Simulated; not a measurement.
## Molecular dynamics, with input and output: GaBr3 (part 1 of 2)

System: GaBr3.
Method: RKS r2SCAN-d3bj/6-31G*.

The geometry comes from this level: PBE0-D4/def2-TZVP. Figures and captions count atoms from 1; the log counts them from 0 in places.

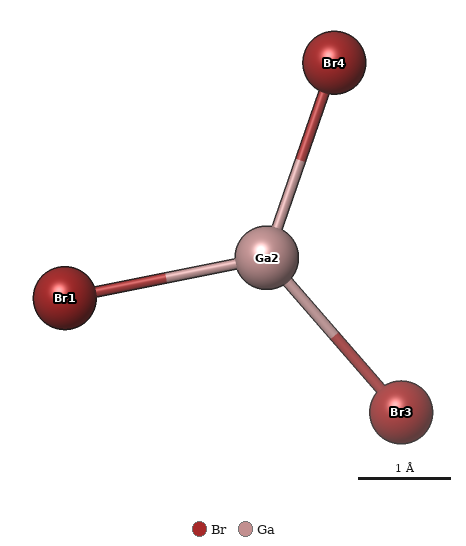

*The structure as given in the input (ball-and-stick view, seen on its broad side; atoms are numbered from 1 in the order of the input). Sticks mark near contacts.*

## Input
```yaml
crystal:
  periodic: [false, false, false]
  atoms:
    - {symbol: Br, position_ang: [-0.066652, 0.548650, 2.183026]}
    - {symbol: Ga, position_ang: [0.013953, -0.015076, -0.005056]}
    - {symbol: Br, position_ang: [0.887098, -2.005237, -0.628407]}
    - {symbol: Br, position_ang: [-0.778798, 1.411364, -1.569863]}
basis:
  gaussian: {orbitals: "6-31G*"}
hamiltonian: {xc: {name: r2SCAN}, dispersion: d3bj}
md: {timestep: 2 fs, n_steps: 50, ensemble: nvt_langevin, temperature: 500, initial_velocities: maxwell_boltzmann, friction: 0.01, seed: 845}
```

Launched with:
```bash
dft run in.yaml --threads 4 --pin off --events-out ev --progress --plain --max-ram 10444MiB
```

## The program's output
```
Warning: the engine holds no damping parameters fitted to this dispersion correction and functional, so the run takes those fitted to r2scan beside the three-body term, which d3bj leaves out (hamiltonian.dispersion, under Limitations)
Functional definition: r2SCAN
  name "r2SCAN"
  cite "Furness, Kaplan, Ning, Perdew & Sun, J. Phys. Chem. Lett. 11, 8208 (2020) doi:10.1021/acs.jpclett.0c02405"
  cite "Furness, Kaplan, Ning, Perdew & Sun, J. Phys. Chem. Lett. 11, 9248 (2020) doi:10.1021/acs.jpclett.0c03077"
  parent r2scan
  parameter k0 = 0.174
  parameter k1 = 0.065
  parameter a1 = 4.9479
  exchange = r2scan_x(k0 = k0, k1 = k1, a1 = a1)
  correlation = r2scan_c
1450 factors; their error is unknown
mean field evaluation 1: about -262486.5768 eV, gradient 2.6e1 eV
mean field evaluation 2: about -262485.2244 eV, gradient 4.2e1 eV
mean field evaluation 4: about -262487.6257 eV, gradient 1.5e0 eV
mean field evaluation 8: about -262487.5956 eV, gradient 1.7e-2 eV
mean field -262487.59559661 eV, -9646.2412176927 hartree, gradient 3.1e-5 eV, S^2 0.000000; 0 other end points of the search recorded, 0 dependent functions left out
the calculation of the forces begins
reference -262487.59560726 eV, -9646.2412180841 hartree; 68, 68 occupied and 72, 72 virtual orbitals, 1450 factors
md step     0: t =     0.00 fs  T =   375.0 K  F+E_penalty+E_count = -262487.63690732 eV  E_kin = 0.193890 eV  (25 SCF iters)
these checks for a lower state are left out or cut short: starts, cluster_reference, orbital_swaps, neighbouring_geometries, increment
1450 factors; their error is unknown
mean field evaluation 16: about -262487.6312 eV, gradient 6.3e-4 eV
mean field -262487.59519937 eV, -9646.2412030945 hartree, gradient 1.1e-5 eV, S^2 0.000000; 0 other end points of the search recorded, 0 dependent functions left out
the calculation of the forces begins
reference -262487.59521002 eV, -9646.2412034861 hartree; 68, 68 occupied and 72, 72 virtual orbitals, 1450 factors
md step     1: t =     2.00 fs  T =   454.3 K  F+E_penalty+E_count = -262487.63649019 eV  E_kin = 0.234879 eV  (28 SCF iters)
[... from here on the SCF iterations and repeated set-up lines of each step are left out, up to the last step ...]
md step     2: t =     4.00 fs  T =   329.1 K  F+E_penalty+E_count = -262487.63412009 eV  E_kin = 0.170138 eV  (29 SCF iters)
md step     3: t =     6.00 fs  T =   349.1 K  F+E_penalty+E_count = -262487.63021108 eV  E_kin = 0.180477 eV  (28 SCF iters)
md step     4: t =     8.00 fs  T =   392.3 K  F+E_penalty+E_count = -262487.62453112 eV  E_kin = 0.202817 eV  (28 SCF iters)
md step     5: t =    10.00 fs  T =   426.2 K  F+E_penalty+E_count = -262487.61803776 eV  E_kin = 0.220369 eV  (28 SCF iters)
md step     6: t =    12.00 fs  T =   305.5 K  F+E_penalty+E_count = -262487.61181109 eV  E_kin = 0.157955 eV  (28 SCF iters)
md step     7: t =    14.00 fs  T =   266.1 K  F+E_penalty+E_count = -262487.60606563 eV  E_kin = 0.137571 eV  (28 SCF iters)
md step     8: t =    16.00 fs  T =   248.2 K  F+E_penalty+E_count = -262487.60083196 eV  E_kin = 0.128322 eV  (28 SCF iters)
md step     9: t =    18.00 fs  T =   264.1 K  F+E_penalty+E_count = -262487.59680863 eV  E_kin = 0.136560 eV  (28 SCF iters)
md step    10: t =    20.00 fs  T =   235.9 K  F+E_penalty+E_count = -262487.59368830 eV  E_kin = 0.121987 eV  (29 SCF iters)
md step    11: t =    22.00 fs  T =   261.8 K  F+E_penalty+E_count = -262487.59046244 eV  E_kin = 0.135360 eV  (28 SCF iters)
md step    12: t =    24.00 fs  T =   289.5 K  F+E_penalty+E_count = -262487.58623592 eV  E_kin = 0.149699 eV  (29 SCF iters)
md step    13: t =    26.00 fs  T =   339.5 K  F+E_penalty+E_count = -262487.58157263 eV  E_kin = 0.175548 eV  (29 SCF iters)
md step    14: t =    28.00 fs  T =   369.4 K  F+E_penalty+E_count = -262487.57612615 eV  E_kin = 0.191010 eV  (28 SCF iters)
md step    15: t =    30.00 fs  T =   360.4 K  F+E_penalty+E_count = -262487.56939584 eV  E_kin = 0.186365 eV  (28 SCF iters)
md step    16: t =    32.00 fs  T =   392.2 K  F+E_penalty+E_count = -262487.56255903 eV  E_kin = 0.202788 eV  (28 SCF iters)
md step    17: t =    34.00 fs  T =   422.7 K  F+E_penalty+E_count = -262487.55460272 eV  E_kin = 0.218541 eV  (26 SCF iters)
md step    18: t =    36.00 fs  T =   446.1 K  F+E_penalty+E_count = -262487.54390507 eV  E_kin = 0.230671 eV  (29 SCF iters)
md step    19: t =    38.00 fs  T =   502.1 K  F+E_penalty+E_count = -262487.53172089 eV  E_kin = 0.259615 eV  (28 SCF iters)
md step    20: t =    40.00 fs  T =   472.5 K  F+E_penalty+E_count = -262487.51806991 eV  E_kin = 0.244325 eV  (29 SCF iters)
md step    21: t =    42.00 fs  T =   461.5 K  F+E_penalty+E_count = -262487.50225741 eV  E_kin = 0.238625 eV  (29 SCF iters)
md step    22: t =    44.00 fs  T =   406.0 K  F+E_penalty+E_count = -262487.48535177 eV  E_kin = 0.209919 eV  (30 SCF iters)
md step    23: t =    46.00 fs  T =   436.9 K  F+E_penalty+E_count = -262487.46726891 eV  E_kin = 0.225903 eV  (29 SCF iters)
md step    24: t =    48.00 fs  T =   455.3 K  F+E_penalty+E_count = -262487.44712695 eV  E_kin = 0.235418 eV  (29 SCF iters)
md step    25: t =    50.00 fs  T =   469.1 K  F+E_penalty+E_count = -262487.42549792 eV  E_kin = 0.242554 eV  (29 SCF iters)
md step    26: t =    52.00 fs  T =   412.9 K  F+E_penalty+E_count = -262487.40418249 eV  E_kin = 0.213473 eV  (29 SCF iters)
md step    27: t =    54.00 fs  T =   313.2 K  F+E_penalty+E_count = -262487.38470612 eV  E_kin = 0.161942 eV  (29 SCF iters)
md step    28: t =    56.00 fs  T =   259.2 K  F+E_penalty+E_count = -262487.36798805 eV  E_kin = 0.134024 eV  (30 SCF iters)
md step    29: t =    58.00 fs  T =   236.6 K  F+E_penalty+E_count = -262487.35291946 eV  E_kin = 0.122309 eV  (29 SCF iters)
md step    30: t =    60.00 fs  T =   270.9 K  F+E_penalty+E_count = -262487.33873794 eV  E_kin = 0.140055 eV  (29 SCF iters)
md step    31: t =    62.00 fs  T =   367.5 K  F+E_penalty+E_count = -262487.32644713 eV  E_kin = 0.189999 eV  (29 SCF iters)
md step    32: t =    64.00 fs  T =   423.2 K  F+E_penalty+E_count = -262487.31586535 eV  E_kin = 0.218795 eV  (31 SCF iters)
md step    33: t =    66.00 fs  T =   424.7 K  F+E_penalty+E_count = -262487.30688592 eV  E_kin = 0.219569 eV  (31 SCF iters)
md step    34: t =    68.00 fs  T =   400.6 K  F+E_penalty+E_count = -262487.30048909 eV  E_kin = 0.207106 eV  (30 SCF iters)
md step    35: t =    70.00 fs  T =   425.3 K  F+E_penalty+E_count = -262487.29804630 eV  E_kin = 0.219913 eV  (27 SCF iters)
md step    36: t =    72.00 fs  T =   419.4 K  F+E_penalty+E_count = -262487.29877704 eV  E_kin = 0.216823 eV  (24 SCF iters)
md step    37: t =    74.00 fs  T =   402.4 K  F+E_penalty+E_count = -262487.30247928 eV  E_kin = 0.208053 eV  (24 SCF iters)
md step    38: t =    76.00 fs  T =   376.2 K  F+E_penalty+E_count = -262487.30896665 eV  E_kin = 0.194494 eV  (24 SCF iters)
md step    39: t =    78.00 fs  T =   342.1 K  F+E_penalty+E_count = -262487.31853481 eV  E_kin = 0.176854 eV  (23 SCF iters)
md step    40: t =    80.00 fs  T =   408.6 K  F+E_penalty+E_count = -262487.33160069 eV  E_kin = 0.211272 eV  (30 SCF iters)
md step    41: t =    82.00 fs  T =   509.9 K  F+E_penalty+E_count = -262487.34824264 eV  E_kin = 0.263626 eV  (30 SCF iters)
md step    42: t =    84.00 fs  T =   475.9 K  F+E_penalty+E_count = -262487.36771631 eV  E_kin = 0.246047 eV  (30 SCF iters)
md step    43: t =    86.00 fs  T =   542.5 K  F+E_penalty+E_count = -262487.38773105 eV  E_kin = 0.280491 eV  (31 SCF iters)
md step    44: t =    88.00 fs  T =   564.1 K  F+E_penalty+E_count = -262487.40742428 eV  E_kin = 0.291667 eV  (30 SCF iters)
md step    45: t =    90.00 fs  T =   730.3 K  F+E_penalty+E_count = -262487.42771196 eV  E_kin = 0.377607 eV  (29 SCF iters)
md step    46: t =    92.00 fs  T =   706.8 K  F+E_penalty+E_count = -262487.45019752 eV  E_kin = 0.365454 eV  (29 SCF iters)
md step    47: t =    94.00 fs  T =   739.0 K  F+E_penalty+E_count = -262487.47248670 eV  E_kin = 0.382079 eV  (29 SCF iters)
md step    48: t =    96.00 fs  T =   787.3 K  F+E_penalty+E_count = -262487.49299200 eV  E_kin = 0.407079 eV  (30 SCF iters)
md step    49: t =    98.00 fs  T =   727.6 K  F+E_penalty+E_count = -262487.51137947 eV  E_kin = 0.376217 eV  (30 SCF iters)
these checks for a lower state are left out or cut short: starts, cluster_reference, orbital_swaps, neighbouring_geometries, increment
1450 factors; their error is unknown
mean field -262487.48607191 eV, -9646.2371927345 hartree, gradient 1.5e-5 eV, S^2 0.000000; 0 other end points of the search recorded, 0 dependent functions left out
the calculation of the forces begins
reference -262487.48608269 eV, -9646.2371931306 hartree; 68, 68 occupied and 72, 72 virtual orbitals, 1450 factors
1450 factors; their error is unknown
mean field -262487.48607191 eV, -9646.2371927345 hartree, gradient 1.5e-5 eV, S^2 0.000000; 1 other end points of the search recorded, 0 dependent functions left out
the calculation of the forces begins
reference -262487.48608269 eV, -9646.2371931306 hartree; 68, 68 occupied and 72, 72 virtual orbitals, 1450 factors
md step    50: t =   100.00 fs  T =   759.8 K  F+E_penalty+E_count = -262487.52681344 eV  E_kin = 0.392849 eV  (26 SCF iters)
```

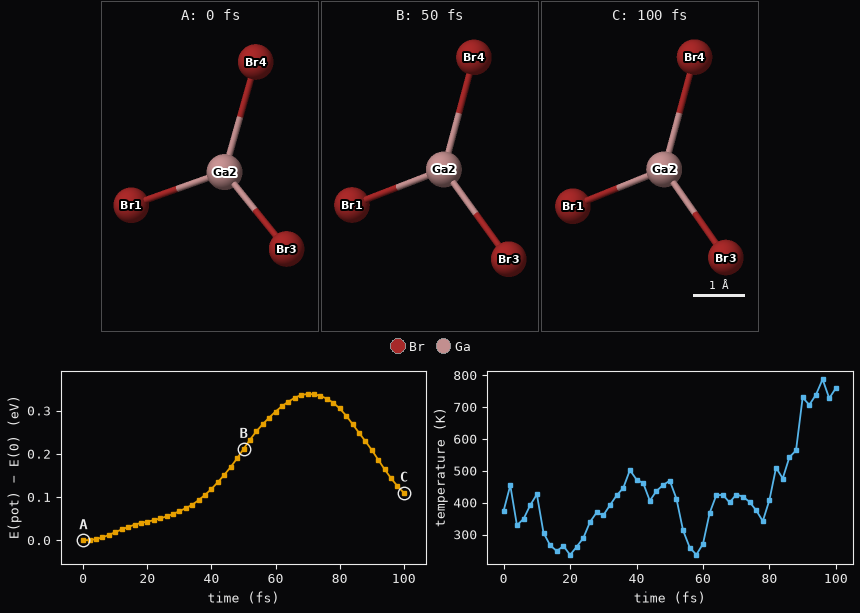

*Frames of the molecular dynamics (ball-and-stick, seen at a tilt) above the curves, on which the letters mark them.*

The trajectory kept here has 51 frames over 100 fs. The temperature starts at 375 K, ranges from 236 to 787 K and averages 481 K over the second half. The potential energy ends 0.110 eV above its first value. After an unweighted best fit of the last frame on the first, the root-mean-square displacement is 0.12 Å.

```
Total energy: -262487.52682422 eV, -9646.2386903541 hartree
Atom 0 at    -0.035167     0.294663     2.146503 Å, force     0.105838     0.033835    -0.414283 eV/Å
Atom 1 at     0.211622     0.006589    -0.128496 Å, force    -0.138003    -0.577047     0.130027 eV/Å
Atom 2 at     1.042929    -2.110612    -0.728830 Å, force    -0.298608     0.977867     0.065366 eV/Å
Atom 3 at    -0.684200     1.612614    -1.517820 Å, force     0.330773    -0.434655     0.218890 eV/Å
Dipole moment:     0.035807     0.076183    -0.069932 e Å
```

## Trajectory as extended XYZ (Å, eV, eV/Å), 51 frames, from step=0 to step=50
```
4
Properties=species:S:1:pos:R:3:forces:R:3 step=0 time_fs=0.0 energy=-262487.63691 temperature=375.0
Br   -0.0667    0.5486    2.1830   -0.0042   0.0301   0.1169
Ga    0.0140   -0.0151   -0.0051   -0.0003   0.0006   0.0014
Br    0.8871   -2.0052   -0.6284    0.0469  -0.1070  -0.0340
Br   -0.7788    1.4114   -1.5699   -0.0424   0.0762  -0.0844
4
Properties=species:S:1:pos:R:3:forces:R:3 step=1 time_fs=2.0 energy=-262487.63649 temperature=454.3
Br   -0.0691    0.5451    2.1803   -0.0022   0.0465   0.1818
Ga    0.0204   -0.0169   -0.0029   -0.0678   0.0872  -0.1603
Br    0.8860   -2.0093   -0.6273    0.0498  -0.1046  -0.0412
Br   -0.7794    1.4220   -1.5697    0.0202  -0.0291   0.0197
4
Properties=species:S:1:pos:R:3:forces:R:3 step=2 time_fs=4.0 energy=-262487.63412 temperature=329.1
Br   -0.0712    0.5433    2.1779    0.0011   0.0579   0.2336
Ga    0.0275   -0.0187   -0.0011   -0.1316   0.1675  -0.2998
Br    0.8842   -2.0140   -0.6270    0.0522  -0.0999  -0.0459
Br   -0.7801    1.4322   -1.5689    0.0783  -0.1255   0.1121
4
Properties=species:S:1:pos:R:3:forces:R:3 step=3 time_fs=6.0 energy=-262487.63021 temperature=349.1
Br   -0.0734    0.5428    2.1756    0.0044   0.0661   0.2752
Ga    0.0335   -0.0210    0.0006   -0.1868   0.2357  -0.4272
Br    0.8820   -2.0196   -0.6271    0.0499  -0.0855  -0.0461
Br   -0.7811    1.4413   -1.5690    0.1325  -0.2163   0.1981
4
Properties=species:S:1:pos:R:3:forces:R:3 step=4 time_fs=8.0 energy=-262487.62453 temperature=392.3
Br   -0.0758    0.5429    2.1731    0.0075   0.0719   0.3120
Ga    0.0389   -0.0235    0.0019   -0.2374   0.2991  -0.5509
Br    0.8804   -2.0255   -0.6282    0.0437  -0.0631  -0.0433
Br   -0.7826    1.4512   -1.5691    0.1863  -0.3078   0.2822
4
Properties=species:S:1:pos:R:3:forces:R:3 step=5 time_fs=10.0 energy=-262487.61804 temperature=426.2
Br   -0.0777    0.5438    2.1697    0.0116   0.0711   0.3263
Ga    0.0446   -0.0263    0.0010   -0.2842   0.3625  -0.6380
Br    0.8797   -2.0315   -0.6299    0.0379  -0.0426  -0.0416
Br   -0.7837    1.4616   -1.5695    0.2346  -0.3910   0.3533
4
Properties=species:S:1:pos:R:3:forces:R:3 step=6 time_fs=12.0 energy=-262487.61181 temperature=305.5
Br   -0.0784    0.5449    2.1660    0.0166   0.0662   0.3251
Ga    0.0506   -0.0294   -0.0014   -0.3253   0.4205  -0.6888
Br    0.8795   -2.0375   -0.6320    0.0352  -0.0292  -0.0419
Br   -0.7842    1.4704   -1.5697    0.2736  -0.4575   0.4056
4
Properties=species:S:1:pos:R:3:forces:R:3 step=7 time_fs=14.0 energy=-262487.60607 temperature=266.1
Br   -0.0776    0.5456    2.1626    0.0216   0.0604   0.3199
Ga    0.0562   -0.0324   -0.0040   -0.3581   0.4633  -0.7240
Br    0.8801   -2.0431   -0.6347    0.0312  -0.0134  -0.0407
Br   -0.7860    1.4770   -1.5693    0.3054  -0.5103   0.4449
4
Properties=species:S:1:pos:R:3:forces:R:3 step=8 time_fs=16.0 energy=-262487.60083 temperature=248.2
Br   -0.0768    0.5462    2.1598    0.0267   0.0528   0.3053
Ga    0.0613   -0.0345   -0.0069   -0.3802   0.4840  -0.7471
Br    0.8824   -2.0486   -0.6374    0.0205   0.0185  -0.0347
Br   -0.7884    1.4829   -1.5690    0.3331  -0.5552   0.4764
4
Properties=species:S:1:pos:R:3:forces:R:3 step=9 time_fs=18.0 energy=-262487.59681 temperature=264.1
Br   -0.0762    0.5466    2.1582    0.0326   0.0395   0.2653
Ga    0.0660   -0.0354   -0.0109   -0.3904   0.4833  -0.7409
Br    0.8860   -2.0543   -0.6397    0.0023   0.0680  -0.0238
Br   -0.7904    1.4887   -1.5694    0.3555  -0.5909   0.4994
4
Properties=species:S:1:pos:R:3:forces:R:3 step=10 time_fs=20.0 energy=-262487.59369 temperature=235.9
Br   -0.0750    0.5466    2.1580    0.0396   0.0207   0.2003
Ga    0.0702   -0.0356   -0.0156   -0.3934   0.4704  -0.7049
Br    0.8899   -2.0602   -0.6418   -0.0198   0.1272  -0.0106
Br   -0.7925    1.4940   -1.5698    0.3736  -0.6182   0.5152
4
Properties=species:S:1:pos:R:3:forces:R:3 step=11 time_fs=22.0 energy=-262487.59046 temperature=261.8
Br   -0.0738    0.5459    2.1589    0.0477  -0.0013   0.1214
Ga    0.0748   -0.0361   -0.0205   -0.3991   0.4635  -0.6488
Br    0.8936   -2.0664   -0.6435   -0.0386   0.1795   0.0002
Br   -0.7942    1.4989   -1.5696    0.3899  -0.6417   0.5271
4
Properties=species:S:1:pos:R:3:forces:R:3 step=12 time_fs=24.0 energy=-262487.58624 temperature=289.5
Br   -0.0730    0.5448    2.1596    0.0556  -0.0217   0.0456
Ga    0.0797   -0.0368   -0.0256   -0.4045   0.4548  -0.5941
Br    0.8980   -2.0731   -0.6437   -0.0577   0.2325   0.0096
Br   -0.7954    1.5035   -1.5699    0.4066  -0.6657   0.5389
4
Properties=species:S:1:pos:R:3:forces:R:3 step=13 time_fs=26.0 energy=-262487.58157 temperature=339.5
Br   -0.0725    0.5437    2.1601    0.0623  -0.0388  -0.0234
Ga    0.0836   -0.0360   -0.0308   -0.3943   0.4118  -0.5462
Br    0.9038   -2.0806   -0.6424   -0.0877   0.3111   0.0246
Br   -0.7969    1.5082   -1.5703    0.4197  -0.6840   0.5451
4
Properties=species:S:1:pos:R:3:forces:R:3 step=14 time_fs=28.0 energy=-262487.57613 temperature=369.4
Br   -0.0725    0.5430    2.1616    0.0697  -0.0581  -0.1043
Ga    0.0867   -0.0336   -0.0364   -0.3727   0.3422  -0.4848
Br    0.9100   -2.0884   -0.6409   -0.1261   0.4108   0.0447
Br   -0.7991    1.5133   -1.5706    0.4290  -0.6949   0.5444
```

Timing: the run behind this (4 atoms in its input) took 2.3 min on 4 threads of Arm Neoverse V2. The host was shared, so the time is rough. The program was a development build.
